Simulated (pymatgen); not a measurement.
# K₃MoF₆: X-ray and neutron lines compared

K₃MoF₆, cubic, space group Fm3̄m (No. 225); a = 8.993 Å (computed by DFT). The two patterns below are simulations from the same structure, for Co Kα₁ radiation (1.7890 Å) and neutrons of 1.1545 Å (without magnetic scattering). The axis d doesn’t depend on the wavelength, so lines of the same planes stand at the same place.

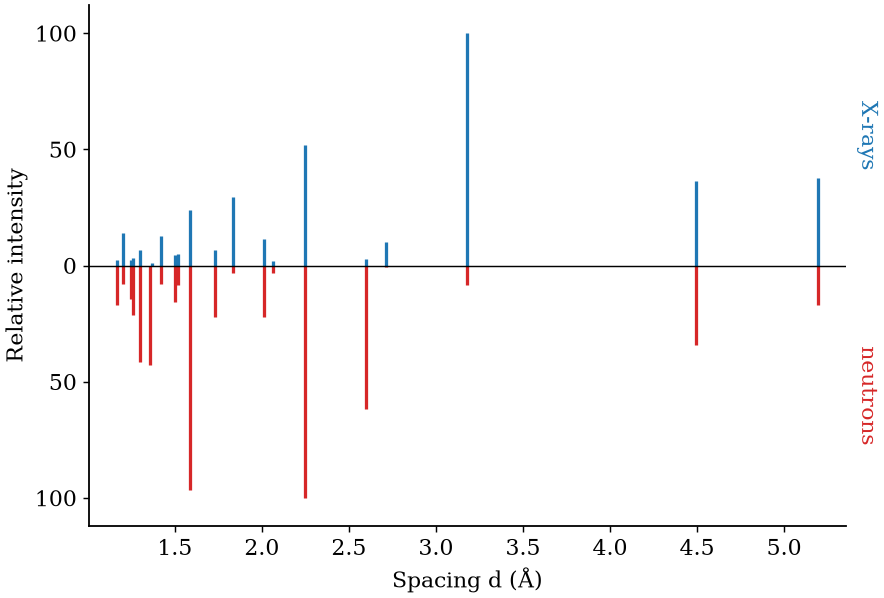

In the range that both cover, (220) (d = 3.179 Å) is the strongest line with X-rays and (400) (d = 2.248 Å) with neutrons. (440) goes from 24 % with X-rays to 97 % with neutrons. (220) goes from 100 % with X-rays to 8 % with neutrons. X-rays scatter from electrons, so Mo with 42 of them outweighs F with 9, and the atoms' scattering falls off towards small d. Neutrons scatter from nuclei, without such a fall-off, and with scattering lengths that have nothing to do with the number of electrons: 6.7 fm for Mo, 3.7 fm for K and 5.7 fm for F. The X-ray pattern was computed with B factors of 1.4 to 2.1 Å², the neutron pattern with the atoms at rest. Both patterns are scaled to their strongest line in the range shown; lines under about 0.5 % are missing. The run says nothing on whether this crystal structure is the stable one.

Run times and hardware (pymatgen, K3MoF6), all on 1 thread of Arm Neoverse V2, shared host:

| run | wall time |
| --- | --- |
| X-ray powder pattern | 1.6 s |
| neutron powder pattern | 1.6 s |
